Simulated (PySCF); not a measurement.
# The bond of GeTe, level by level

What are the lowest state that PBE0 finds, the bond length, vibrational wavenumber and bond energy of GeTe, and how much do these hang on the method?

Computed with PySCF 2.14.0. Level: Ge cc-pVDZ-PP with ECP10, Te cc-pVDZ-PP with ECP28, scalar-relativistic core potentials.

## (1) Input

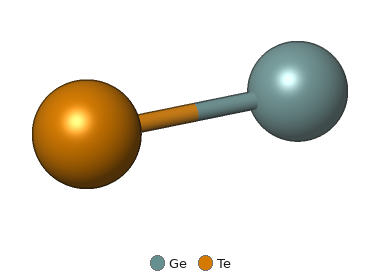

The two atoms at the starting distance (germanium teal, tellurium orange).

The job is set up so:

```yaml
atoms: Ge, Te
charge: 0
basis: Ge cc-pVDZ-PP with ECP10, Te cc-pVDZ-PP with ECP28
Hamiltonian: scalar-relativistic core potentials
basis_functions: 46
electrons_treated: 46
masses_in_u: 73.9212, 129.9062
levels: PBE0, PBE, r²SCAN, r²SCAN0, LDA, PW91, HF, MP2, SCS-MP2, CCSD, CCSD(T)
grid: 80 radial by 434 angular points
occupations: held fixed by the projection of orbital angular momentum
dissociation_limit: Ge + Te, each in its ground configuration
starting_distance_in_angstrom: 2.480
values_of_2S_to_try: 0, 2, 4
```

The run is started by

```bash
$ OMP_NUM_THREADS=1 python dia.py task.json out
```

The runs that follow: PBE0 along the bond; Higher solutions at PBE0; PBE; r²SCAN; r²SCAN0 (hybrid meta-GGA); LDA (local density); PW91 (GGA); RHF (mean field); Adding correlation.

What does the calculation give? Wanted: for each run, Re; ωe; De; μ.

**Answer**, as computed:

Lowest PBE0 solution found, without spin–orbit coupling: ¹Σ⁺ (singlet), closed shell. State 2 has its PBE0 minimum 1.88 eV higher. State 3 has its PBE0 minimum 4.06 eV higher. The other levels ran on the lowest alone.

```
      level    Re (Å)  ωe (cm⁻¹)  De (eV)  μ (D)
        RHF     2.330        355     2.03  -1.98
    RHF-MP2     2.368        329     4.09    n/a
RHF-SCS-MP2     2.368        329     3.91    n/a
   RHF-CCSD     2.362        334     3.69    n/a
RHF-CCSD(T)     2.382        317     3.97    n/a
        LDA     2.352        324     5.51  -1.14
        PBE     2.381        313     4.67  -1.24
       PW91     2.380        313     4.71  -1.24
     r²SCAN     2.355        328     4.41  -1.24
       PBE0     2.350        334     4.31  -1.41
    r²SCAN0     2.336        342     4.13  -1.39
   measured  2.340165      323.9      n/a    n/a
```

De is counted to Ge + Te in their ground configurations. A positive dipole means Ge(−)Te(+).

Measured values: Huber and Herzberg, Constants of Diatomic Molecules, 1979.

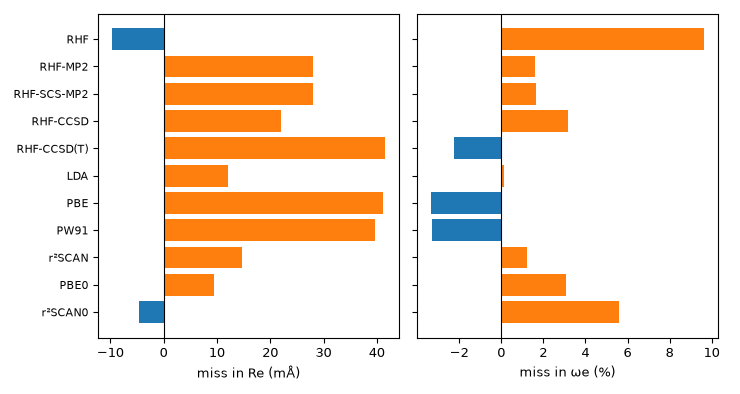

How far each level lies from the measured constants.

Against the measured constants, the bond length is nearest at r²SCAN0 (-5 mÅ) and farthest at RHF-CCSD(T) (+42 mÅ); the wavenumber is nearest at LDA (+0.2 %) and farthest at RHF (+9.6 %). Hartree–Fock falls on the short and stiff side, its usual fault. PBE gives a bond that is too long and too soft, as GGAs tend to. In a basis this small the correlated methods are far from their limit, so the ranking is that of method and basis together. Among the levels with a De in the table, it runs from 2.03 eV (RHF) to 5.51 eV (LDA).

Correlated steps freeze 8 core orbitals. Spin–orbit coupling is left out, which matters for elements this heavy, above all for dissociation energies. T1 is 0.020 near the minimum (highest on the curve 0.042), which may point to more than one leading configuration.

**Sources of the measured values.**

From Huber and Herzberg, Constants of Diatomic Molecules, 1979, for the gas: bond length Re 2.34016 Å; harmonic wavenumber ωe 323.9 cm⁻¹.
